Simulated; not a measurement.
# S_i (6-fold void) (+2) in a 48-atom cell of PdSO4 (C2/c)

Aim: the structure, spin and electronic states of S_i (6-fold void) in PdSO4 (C2/c) with charge +2. The model is a cell of 48 host atoms with 1 S put in.

Method: plane-wave PAW DFT, PBEsol; relaxation and single points of a defect supercell at fixed charge in a uniform background.

### 1. The starting structure

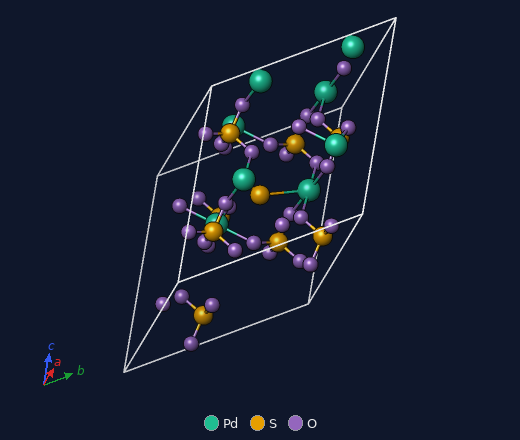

Start, viewed from a free direction; palladium teal, sulfur orange, oxygen purple. Bonds to atoms that aren't drawn are left out. Some periodic images of atoms are drawn too.

The cell holds 49 atoms: 8 Pd, 9 S and 32 O. Its edges and angles: a = 9.912 Å, b = 9.492 Å, c = 9.694 Å, α = 62.2°, β = 72.0°, γ = 59.9°. It derives from PdSO4 (space group C2/c). Nearest the centre at fractional (0.115, 0.696, 0.779): S49 at 0.00 Å, O26 at 2.41 Å, O46 at 2.42 Å, Pd6 at 2.42 Å, O32 at 2.46 Å, O28 at 2.62 Å, O38 at 2.66 Å, Pd2 at 2.76 Å. The cell carries charge +2.

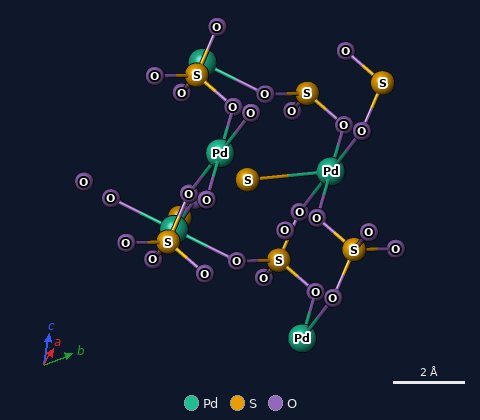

The atoms within 5 Å of the centre. Bonds to atoms that aren't drawn are left out.

The host's dielectric constants go in as inputs: principal values (3.79, 4.21, 4.89) for the electrons alone, principal values (5.30, 5.72, 6.73) with the ions, computed on the host (DFPT, PBEsol).

The cell's shortest repeat is 9.5 Å.

### 2. Relaxation, PBEsol

Each atom starts 0.08 Å or so off its site in a random direction. Forces are taken at the zone centre alone. The cell holds 2 electrons fewer than the neutral one, with a uniform background that keeps it neutral on the whole.

A first try with fixed occupations did not converge (100 cycles in all, 8.6 s). This run has a Fermi–Dirac width of 0.01 eV.

Input file qp2.relax_smeared/input.yaml:

```yaml
crystal:
  lattice:
    - [-1.43265461, 6.35750543, 7.46829823]
    - [5.88600386, 0.0, 7.44684418]
    - [7.31865847, 6.35750543, -0.02145405]
  atoms:
    - { symbol: Pd, position: [0.0, 0.5, 0.25] }
    - { symbol: Pd, position: [0.0, 0.5, 0.75] }
    - { symbol: Pd, position: [0.5, 0.0, 0.25] }
    - { symbol: Pd, position: [0.5, 0.0, 0.75] }
    - { symbol: Pd, position: [0.0, 0.0, 0.25] }
    - { symbol: Pd, position: [0.0, 0.0, 0.75] }
    - { symbol: Pd, position: [0.5, 0.5, 0.25] }
    - { symbol: Pd, position: [0.5, 0.5, 0.75] }
    - { symbol: S, position: [0.16102937, 0.08897063, 0.41102937] }
    - { symbol: S, position: [0.16102937, 0.08897063, 0.91102937] }
    - { symbol: S, position: [0.66102937, 0.58897063, 0.41102937] }
    - { symbol: S, position: [0.66102937, 0.58897063, 0.91102937] }
    - { symbol: S, position: [0.33897063, 0.41102937, 0.08897063] }
    - { symbol: S, position: [0.33897063, 0.41102937, 0.58897063] }
    - { symbol: S, position: [0.83897063, 0.91102937, 0.08897063] }
    - { symbol: S, position: [0.83897063, 0.91102937, 0.58897063] }
    - { symbol: O, position: [0.16400047, 0.04559037, 0.28009983] }
    - { symbol: O, position: [0.16400047, 0.04559037, 0.78009983] }
    - { symbol: O, position: [0.66400047, 0.54559037, 0.28009983] }
    - { symbol: O, position: [0.66400047, 0.54559037, 0.78009983] }
    - { symbol: O, position: [0.03009983, 0.26030933, 0.41400047] }
    - { symbol: O, position: [0.03009983, 0.26030933, 0.91400047] }
    - { symbol: O, position: [0.53009983, 0.76030933, 0.41400047] }
    - { symbol: O, position: [0.53009983, 0.76030933, 0.91400047] }
    - { symbol: O, position: [0.33599953, 0.45440963, 0.21990017] }
    - { symbol: O, position: [0.33599953, 0.45440963, 0.71990017] }
    - { symbol: O, position: [0.83599953, 0.95440963, 0.21990017] }
    - { symbol: O, position: [0.83599953, 0.95440963, 0.71990017] }
    - { symbol: O, position: [0.46990017, 0.23969067, 0.08599953] }
    - { symbol: O, position: [0.46990017, 0.23969067, 0.58599953] }
    - { symbol: O, position: [0.96990017, 0.73969067, 0.08599953] }
    - { symbol: O, position: [0.96990017, 0.73969067, 0.58599953] }
    - { symbol: O, position: [0.18620793, 0.40469606, 0.10867269] }
    - { symbol: O, position: [0.18620793, 0.40469606, 0.60867269] }
    - { symbol: O, position: [0.68620793, 0.90469606, 0.10867269] }
    - { symbol: O, position: [0.68620793, 0.90469606, 0.60867269] }
    - { symbol: O, position: [0.35867269, 0.55042332, 0.43620793] }
    - { symbol: O, position: [0.35867269, 0.55042332, 0.93620793] }
    - { symbol: O, position: [0.85867269, 0.05042332, 0.43620793] }
    - { symbol: O, position: [0.85867269, 0.05042332, 0.93620793] }
    - { symbol: O, position: [0.31379207, 0.09530394, 0.39132731] }
    - { symbol: O, position: [0.31379207, 0.09530394, 0.89132731] }
    - { symbol: O, position: [0.81379207, 0.59530394, 0.39132731] }
    - { symbol: O, position: [0.81379207, 0.59530394, 0.89132731] }
    - { symbol: O, position: [0.14132731, 0.94957668, 0.06379207] }
    - { symbol: O, position: [0.14132731, 0.94957668, 0.56379207] }
    - { symbol: O, position: [0.64132731, 0.44957668, 0.06379207] }
    - { symbol: O, position: [0.64132731, 0.44957668, 0.56379207] }
  supercell: [1, 1, 1]
  defects:
    - { interstitial: { symbol: S, position: [0.114707, 0.695658, 0.778911] } }
total_charge: 2
basis:
  ecutwfc: 420
  xc_grid: 2
hamiltonian:
  xc: pbesol
kpoints:
  mp_grid: { grid: [1, 1, 1] }
scf:
  occupations: { method: fermi_dirac, width: 0.01 }
  max_iter: 100
output:
  forces: true
  charged_corrections:
    epsilon: [[4.13, 0.0, -0.51], [0.0, 4.21, 0.0], [-0.51, 0.0, 4.55]]
    static_epsilon: [[5.72, 0.0, -0.65], [0.0, 5.72, 0.0], [-0.65, 0.0, 6.31]]
relax:
  f_tol: 0.02
  max_steps: 80
  random_displacement: { amplitude: 0.08, seed: 2258 }
checkpoint:
  write: "../qp2.relax_smeared.run"
  compress: false
  write_wavefunctions: true
  write_every: 100000
```

The run is started by

```sh
dft run input.yaml --threads 4 --pin off --max-ram 6594MiB --backend cpu --events-out ev --progress --plain --runs-dir out
```

Numbers of over 12 decimals in the logs are rounded to 6 here.

What it wrote:

```text
[... repeated set-up lines and file paths are left out, and long positions are rounded to six places ...]
Engine: dft, x86_64-unknown-linux-gnu
Pseudopotentials: kind: paw
Pseudopotential: Pd, paw, valence charge 18, recommended cutoff 420 eV (normal), Pd.paw
Pseudopotential: S, paw, valence charge 6, recommended cutoff 420 eV (normal), S.paw
Pseudopotential: O, paw, valence charge 6, recommended cutoff 420 eV (normal), O.paw
Functional definition: PBEsol
  exchange = pbesol_x
  correlation = pbesol_c
Crystal: 49 atoms, lattice volume = 694.585 Å³
Basis set: ecut = 420 eV, 13597 PW (Γ), exchange–correlation on 144×128×144 points (8 copies of the dense FFT grid, shifted against one another)
Bands: 243, of which v1, the nominal top of the filled ones, is band 194 counted from 1 (193 counted from 0)
Symmetry: 1 space group operations
k-points: 1
Non-local potential: Pd, projectors of the file, l = 0: 2, l = 1: 2, l = 2: 2, l = 3: 1
Non-local potential: S, projectors of the file, l = 0: 2, l = 1: 2, l = 2: 2
Non-local potential: O, projectors of the file, l = 0: 2, l = 1: 2, l = 2: 1
PAW form: soft (Blöchl's): semilocal exchange-correlation on the pseudo side does not see the compensation charge
PAW frozen core: Pd, regenerated for the run's functional, and the local potential with it (the file was generated under x = pbe(κ = 0.804, μ = 0.219515), c = pbe(β = 0.066725))
PAW frozen core: S, regenerated for the run's functional, and the local potential with it (the file was generated under x = pbe(κ = 0.804, μ = 0.219515), c = pbe(β = 0.066725))
PAW frozen core: O, regenerated for the run's functional, and the local potential with it (the file was generated under x = pbe(κ = 0.804, μ = 0.219515), c = pbe(β = 0.066725))
PAW one-centre angular grid: Pd, 590 points (default); XC on 64 Gauss nodes
PAW one-centre angular grid: S, 110 points (default); XC on 64 Gauss nodes
PAW one-centre angular grid: O, 110 points (default); XC on 64 Gauss nodes
Initial density: superposition of atomic densities (neutral atoms scaled as one to the charged cell's electrons: chi_scale 0, normalization atom), corrected by the library's trained network
Initial wavefunctions: pseudopotential atomic-orbital guess
Functional: x = pbesol(κ = 0.804, μ = 0.123457), c = pbesol(β = 0.046)
SCF iter   1: F=—  HF=-81136.292460 eV  |F-HF|=—  |Δ(HF+E_count)|=         —  Δρ=2.48e-2  dr2=7.50e0  ethr=1.77e-3  ⟨swp⟩=6.0  Hψ=989  notcnv=0  defer=35
preconditioner: auto → Resta (q_TF=auto, 2.476 Å⁻¹)  ε∞=4.4  [insulator: Δε(μ)=0.119 eV  Ē_g=13.720 eV  σ=0.010 eV  W_gap=0.99  n_scr=170 (ndim 8)  ℏωp=25.4 eV  f_vac=0.227  D(μ)=1.06/eV (n_scr^D=0)  ε∞_Penn≈4.4]
SCF iter   2: F=—  HF=-81136.390341 eV  |F-HF|=—  |Δ(HF+E_count)|=   9.79e-2  Δρ=3.22e-2  dr2=1.69e1  ethr=1.77e-3  ⟨swp⟩=3.0  Hψ=421  notcnv=0  defer=39  recentre
SCF iter   3: F=—  HF=-81135.548471 eV  |F-HF|=—  |Δ(HF+E_count)|=   8.42e-1  Δρ=1.44e-2  dr2=2.67e0  ethr=1.77e-3  ⟨swp⟩=3.0  Hψ=345  notcnv=0  defer=39
SCF iter   4: F=—  HF=-81135.460768 eV  |F-HF|=—  |Δ(HF+E_count)|=   8.77e-2  Δρ=1.69e-2  dr2=2.73e0  ethr=6.89e-4  ⟨swp⟩=2.0  Hψ=307  notcnv=0  defer=39
SCF iter   5: F=—  HF=-81135.252701 eV  |F-HF|=—  |Δ(HF+E_count)|=   2.08e-1  Δρ=7.47e-3  dr2=4.72e-1  ethr=6.89e-4  ⟨swp⟩=2.0  Hψ=213  notcnv=0  defer=39
SCF iter   6: F=—  HF=-81135.222040 eV  |F-HF|=—  |Δ(HF+E_count)|=   3.07e-2  Δρ=4.85e-3  dr2=1.90e-1  ethr=1.22e-4  ⟨swp⟩=2.0  Hψ=287  notcnv=0  defer=39
SCF iter   7: F=—  HF=-81135.231063 eV  |F-HF|=—  |Δ(HF+E_count)|=   9.02e-3  Δρ=7.28e-3  dr2=3.32e-1  ethr=4.90e-5  ⟨swp⟩=2.0  Hψ=337  notcnv=0  defer=39
SCF iter   8: F=—  HF=-81135.222346 eV  |F-HF|=—  |Δ(HF+E_count)|=   8.72e-3  Δρ=4.53e-3  dr2=1.70e-1  ethr=4.90e-5  ⟨swp⟩=1.0  Hψ=204  notcnv=0  defer=39
SCF iter   9: F=—  HF=-81135.214450 eV  |F-HF|=—  |Δ(HF+E_count)|=   7.90e-3  Δρ=3.30e-3  dr2=7.98e-2  ethr=4.39e-5  ⟨swp⟩=1.0  Hψ=204  notcnv=0  defer=39
SCF iter  10: F=—  HF=-81135.210030 eV  |F-HF|=—  |Δ(HF+E_count)|=   4.42e-3  Δρ=1.22e-3  dr2=1.00e-2  ethr=2.06e-5  ⟨swp⟩=2.0  Hψ=205  notcnv=0  defer=39
SCF iter  11: F=—  HF=-81135.209563 eV  |F-HF|=—  |Δ(HF+E_count)|=   4.67e-4  Δρ=6.14e-4  dr2=5.00e-3  ethr=2.58e-6  ⟨swp⟩=1.0  Hψ=204  notcnv=0  defer=39
SCF iter  12: F=—  HF=-81135.209009 eV  |F-HF|=—  |Δ(HF+E_count)|=   5.55e-4  Δρ=1.02e-3  dr2=8.05e-3  ethr=1.29e-6  ⟨swp⟩=1.0  Hψ=204  notcnv=0  defer=39
SCF iter  13: F=—  HF=-81135.208660 eV  |F-HF|=—  |Δ(HF+E_count)|=   3.49e-4  Δρ=2.94e-4  dr2=9.47e-4  ethr=1.29e-6  ⟨swp⟩=1.0  Hψ=204  notcnv=0  defer=39
SCF iter  14: F=—  HF=-81135.208612 eV  |F-HF|=—  |Δ(HF+E_count)|=   4.79e-5  Δρ=2.31e-4  dr2=4.60e-4  ethr=2.44e-7  ⟨swp⟩=1.0  Hψ=204  notcnv=0  defer=39
SCF iter  15: F=—  HF=-81135.208593 eV  |F-HF|=—  |Δ(HF+E_count)|=   1.97e-5  Δρ=8.72e-5  dr2=7.42e-5  ethr=1.19e-7  ⟨swp⟩=1.0  Hψ=204  notcnv=0  defer=39
SCF iter  16: F=—  HF=-81135.208588 eV  |F-HF|=—  |Δ(HF+E_count)|=   4.60e-6  Δρ=7.18e-5  dr2=4.06e-5  ethr=1.91e-8  ⟨swp⟩=2.0  Hψ=231  notcnv=0  defer=39
SCF iter  17: F=—  HF=-81135.208587 eV  |F-HF|=—  |Δ(HF+E_count)|=   1.21e-6  Δρ=7.48e-5  dr2=3.96e-5  ethr=1.05e-8  ⟨swp⟩=1.0  Hψ=204  notcnv=0  defer=39
SCF iter  18: F=—  HF=-81135.208586 eV  |F-HF|=—  |Δ(HF+E_count)|=   6.69e-7  Δρ=6.96e-5  dr2=3.17e-5  ethr=1.02e-8  ⟨swp⟩=1.0  Hψ=204  notcnv=0  defer=39
SCF iter  19: F=—  HF=-81135.208585 eV  |F-HF|=—  |Δ(HF+E_count)|=   1.03e-6  Δρ=4.60e-5  dr2=1.60e-5  ethr=8.16e-9  ⟨swp⟩=1.0  Hψ=204  notcnv=0  defer=39
SCF iter  20: F=-81135.208580 eV  HF=-81135.208584 eV  |F-HF|=3.66e-6  |Δ(HF+E_count)|=   1.25e-6  Δρ=2.19e-5  dr2=4.44e-6  ethr=2.58e-9  ⟨swp⟩=4.0  Hψ=605  notcnv=0
SCF 1 converged in 20 iterations: F = -81135.208580 eV  dr2 = 4.44e-6
  greatest PAW one-centre occupation: 0.999 electrons in one spin orbital (limit 2), on the Pd atom at site 7 (counted from 0), in its partial waves of l = 0
relax step   1: F+E_penalty+E_count = -81135.20858009 eV  Δ(F+E_penalty+E_count) = +0.000e0 eV  max|allowed force component| = 9.313e0 eV/Å  Δτ_max = 0.0000 Å  (20 SCF iters, dr2 threshold 1.00e-5 eV, accepted)
[... the SCF cycles and remarks between the steps are left out from here to the last step ...]
relax step   2: F+E_penalty+E_count = -81137.95182618 eV  Δ(F+E_penalty+E_count) = -2.743e0 eV  max|allowed force component| = 5.817e0 eV/Å  Δτ_max = 0.1951 Å  (12 SCF iters, dr2 threshold 1.00e-4 eV, accepted)
relax step   3: F+E_penalty+E_count = -81139.77638690 eV  Δ(F+E_penalty+E_count) = -1.825e0 eV  max|allowed force component| = 1.061e0 eV/Å  Δτ_max = 0.1937 Å  (12 SCF iters, dr2 threshold 1.00e-4 eV, accepted)
[...]
relax step  12: F+E_penalty+E_count = -81140.39881864 eV  Δ(F+E_penalty+E_count) = -5.874e-2 eV  max|allowed force component| = 2.282e-1 eV/Å  Δτ_max = 0.0796 Å  (13 SCF iters, accepted)
relax step  13: F+E_penalty+E_count = -81140.37121271 eV  Δ(F+E_penalty+E_count) = +2.761e-2 eV  max|allowed force component| = 2.719e-1 eV/Å  Δτ_max = 0.1000 Å  (9 SCF iters, dr2 threshold 7.52e-6 eV, rejected (line search))
relax step  14: F+E_penalty+E_count = -81140.41065834 eV  Δ(F+E_penalty+E_count) = -1.184e-2 eV  max|allowed force component| = 1.426e-1 eV/Å  Δτ_max = 0.0500 Å  (11 SCF iters, accepted)
relax step  15: F+E_penalty+E_count = -81140.41195558 eV  Δ(F+E_penalty+E_count) = -1.297e-3 eV  max|allowed force component| = 7.958e-2 eV/Å  Δτ_max = 0.0206 Å  (6 SCF iters, dr2 threshold 7.76e-6 eV, accepted)
relax step  16: F+E_penalty+E_count = -81140.41304092 eV  Δ(F+E_penalty+E_count) = -1.085e-3 eV  max|allowed force component| = 6.490e-2 eV/Å  Δτ_max = 0.0146 Å  (7 SCF iters, dr2 threshold 1.97e-6 eV, accepted)
relax step  17: F+E_penalty+E_count = -81140.41299540 eV  Δ(F+E_penalty+E_count) = +4.552e-5 eV  max|allowed force component| = 7.909e-2 eV/Å  Δτ_max = 0.0099 Å  (7 SCF iters, dr2 threshold 1.31e-6 eV, rejected (line search))
relax step  18: F+E_penalty+E_count = -81140.41304117 eV  Δ(F+E_penalty+E_count) = -2.421e-7 eV  max|allowed force component| = 6.507e-2 eV/Å  Δτ_max = 0.0000 Å  (9 SCF iters, accepted)
relax step  19: F+E_penalty+E_count = -81140.41299502 eV  Δ(F+E_penalty+E_count) = +4.615e-5 eV  max|allowed force component| = 7.882e-2 eV/Å  Δτ_max = 0.0099 Å  (6 SCF iters, dr2 threshold 2.82e-6 eV, rejected (line search))
relax step  20: F+E_penalty+E_count = -81140.41328835 eV  Δ(F+E_penalty+E_count) = -2.472e-4 eV  max|allowed force component| = 5.224e-2 eV/Å  Δτ_max = 0.0048 Å  (8 SCF iters, accepted)
relax step  21: F+E_penalty+E_count = -81140.41302265 eV  Δ(F+E_penalty+E_count) = +2.657e-4 eV  max|allowed force component| = 4.062e-2 eV/Å  Δτ_max = 0.0146 Å  (7 SCF iters, dr2 threshold 1.76e-6 eV, rejected (line search))
SCF iter   1: F=—  HF=-81140.414500 eV  |F-HF|=—  |Δ(HF+E_count)|=         —  Δρ=1.19e-3  dr2=2.47e-3  ethr=6.21e-6  ⟨swp⟩=5.0  Hψ=580  notcnv=0  defer=40
SCF iter   2: F=—  HF=-81140.414244 eV  |F-HF|=—  |Δ(HF+E_count)|=   2.56e-4  Δρ=6.58e-4  dr2=1.47e-3  ethr=6.36e-7  ⟨swp⟩=2.0  Hψ=440  notcnv=0  defer=40
SCF iter   3: F=—  HF=-81140.414277 eV  |F-HF|=—  |Δ(HF+E_count)|=   3.32e-5  Δρ=5.07e-4  dr2=2.17e-3  ethr=3.78e-7  ⟨swp⟩=2.0  Hψ=402  notcnv=0  defer=40
SCF iter   4: F=—  HF=-81140.414086 eV  |F-HF|=—  |Δ(HF+E_count)|=   1.91e-4  Δρ=7.86e-5  dr2=3.08e-5  ethr=3.78e-7  ⟨swp⟩=2.0  Hψ=248  notcnv=0  defer=40
SCF iter   5: F=—  HF=-81140.413438 eV  |F-HF|=—  |Δ(HF+E_count)|=   6.49e-4  Δρ=3.82e-5  dr2=8.88e-6  ethr=7.95e-9  ⟨swp⟩=2.0  Hψ=383  notcnv=0  defer=40
SCF iter   6: F=—  HF=-81140.413437 eV  |F-HF|=—  |Δ(HF+E_count)|=   5.34e-7  Δρ=1.62e-5  dr2=1.89e-6  ethr=2.29e-9  ⟨swp⟩=2.0  Hψ=369  notcnv=0  defer=40
SCF iter   7: F=—  HF=-81140.413437 eV  |F-HF|=—  |Δ(HF+E_count)|=   4.47e-8  Δρ=6.36e-6  dr2=2.43e-7  ethr=4.88e-10  ⟨swp⟩=2.0  Hψ=234  notcnv=0  defer=40
SCF iter   8: F=—  HF=-81140.413437 eV  |F-HF|=—  |Δ(HF+E_count)|=   1.23e-7  Δρ=3.90e-6  dr2=1.28e-7  ethr=2.58e-11  ⟨swp⟩=4.0  Hψ=764  notcnv=0
SCF iter   9: F=-81140.413437 eV  HF=-81140.413437 eV  |F-HF|=4.51e-9  |Δ(HF+E_count)|=   1.76e-8  Δρ=1.12e-6  dr2=1.14e-8  ethr=2.58e-11  ⟨swp⟩=4.0  Hψ=646  notcnv=0
SCF 22 converged in 9 iterations: F = -81140.413437 eV  dr2 = 1.14e-8
relax step  22: F+E_penalty+E_count = -81140.41343734 eV  Δ(F+E_penalty+E_count) = -1.490e-4 eV  max|allowed force component| = 9.281e-3 eV/Å  Δτ_max = 0.0028 Å  (9 SCF iters, accepted)
NSCF: frozen V_eff on 1 k-points
the band table was solved once a step of the walk had ended and its energy, with any forces and stress, was formed, with the checks that follow a solve (981 applications of the Hamiltonian). They found nothing against the state; [...]
SCF converged after 9 iterations
Free energy (F): -81140.413437 eV
Harris-Foulkes:  -81140.413437 eV  (|F-HF|=4.51e-9)
Internal energy: -81140.413437 eV  (E = F + TS)
E sigma→0 (E₀):  -81140.413437 eV
Fermi energy:    5.381128 eV
--- Per-component energies (eV) ---
  E_band       = -4248.187849
  E_kinetic    = 10708.723961
  E_local      = -43466.898175  (includes V_loc(G=0)·N_el)
  E_nonlocal   = 3551.321613
  E_hartree    = 17102.200193
  E_xc         = -4498.727847
  E_vxc        = -5416.629954  (∫ρ·V_xc dr)
  E_paw        = -39617.275082  (= ΣΔE_a)
  E_vpaw       = -3829.184391  (= ΣTr[D̂ρ^β])
  E_aug_tail   = 0.079518  (compensation charges beyond the density's cutoff)
  E_ewald      = -24923.944569
  E_core_change = 4.106950  (= ΣΔE_core)
  E_smearing   = -0.000000  (= −TS)
  E_closure    = -0.000000  (closes the sum)
  E_deformation_potential = 23.331935  (in the stress; not in F)
  Σ components = -81140.413437   (vs F -81140.413437, Δ=0.00e0)
--- Forces (eV/Å), atoms counted from 1 ---
  atom   1  Pd     0.00491793    -0.00186486    -0.00281095
  atom   2  Pd    -0.00059134     0.00077219     0.00183056
  [... 3 atoms left out ...]
  atom   6  Pd     0.00032756    -0.00323601    -0.00079875
  [... 9 atoms left out ...]
  atom  16  S      0.00702340     0.00112792     0.00084648
  [... 9 atoms left out ...]
  atom  26  O     -0.00067414    -0.00359786    -0.00059436
  [... 1 atom left out ...]
  atom  28  O     -0.00511259     0.00240680    -0.00129216
  [... 2 atoms left out ...]
  atom  31  O     -0.00289104    -0.00152849     0.00004464
  atom  32  O      0.00141104     0.00157678     0.00215880
  [... 5 atoms left out ...]
  atom  38  O     -0.00175997    -0.00037882     0.00062195
  [... 7 atoms left out ...]
  atom  46  O     -0.00384275     0.00137739    -0.00071877
  [... 2 atoms left out ...]
  atom  49  S     -0.00035675     0.00193314    -0.00328178
  max |Σ_I F_I| component: 2.66e-6 eV/Å
--- Charged-cell corrections in eV (Makov–Payne, q = +2.000 e, ε = [[5.720, 0.000, -0.650], [0.000, 5.720, 0.000], [-0.650, 0.000, 6.310]]) ---
  F (periodic)     = -81140.413437  (uncorrected; the corrections below are reported, never added to it)
  E_corr1          = +1.594212  (monopole, q²α_M/2ε̄L, of the cell on which ε is isotropic)
  F Makov-Payne    = -81138.819225  (F + E_corr1; no measured alignment; for a localised charge, not one spread in a band: unchecked)
  no potential alignment in this run, which stands beside a crystal: run the host's input off dft write-host-input, and read the two finished runs by dft place-levels (neither reads a slab, a wire or a sheet, whose cell leaves a vacuum)
--- Band table (eV) ---
  k-point 0: bands = ["-80.0231", "-79.2596", "-78.6568", "-78.6216", [... 235 left out ...] "13.5147", "13.5290", "13.5980", "13.6381"]
--- Relaxed structure (22 steps of the walk, 17 accepted, 0 SCFs on fresh bases) ---
  F+E_penalty+E_count = -81140.41343734 eV   max|allowed force component| = 9.281e-3 eV/Å
  atoms:
    - { symbol: Pd, position: [-0.005411, 0.494708, 0.277357] }
    - { symbol: Pd, position: [0.006728, 0.508362, 0.742607] }
    [... 3 atoms left out ...]
    - { symbol: Pd, position: [0.012482, -0.032289, 0.757329] }
    [... 9 atoms left out ...]
    - { symbol: S, position: [0.835996, 0.915780, 0.578919] }
    [... 9 atoms left out ...]
    - { symbol: O, position: [0.365178, 0.411813, 0.718108] }
    [... 1 atom left out ...]
    - { symbol: O, position: [0.832959, 0.948804, 0.718158] }
    [... 2 atoms left out ...]
    - { symbol: O, position: [0.972084, 0.732060, 0.121846] }
    - { symbol: O, position: [0.970796, 0.747344, 0.571297] }
    [... 5 atoms left out ...]
    - { symbol: O, position: [0.307578, 0.562769, 0.901375] }
    [... 7 atoms left out ...]
    - { symbol: O, position: [0.146853, 0.938158, 0.559074] }
    [... 2 atoms left out ...]
    - { symbol: S, position: [0.136996, 0.654180, 0.833394] }
```

It took 37 s on 4 threads of AMD EPYC 9R45, shared host; peak memory 0.98 GiB; 2.2 min of CPU time.

(Continued in part 2 of 2.)

[Logs are printed without paths, hosts, clocks, repeated set-up lines and the standing remarks that a program may print on its own settings, such as how far it seeks lower states.]

[Hosts, paths, dates, database ids (printed as entryN), source tags and the programs' standing remarks are cut or masked in the printed files.]

[A defect's name tells the site on which it was built; relaxed atoms can leave that site.]

[For some hosts the program warned that the k-mesh of the response run may be too coarse for force constants and the static dielectric constant; such warnings are not shown here.]
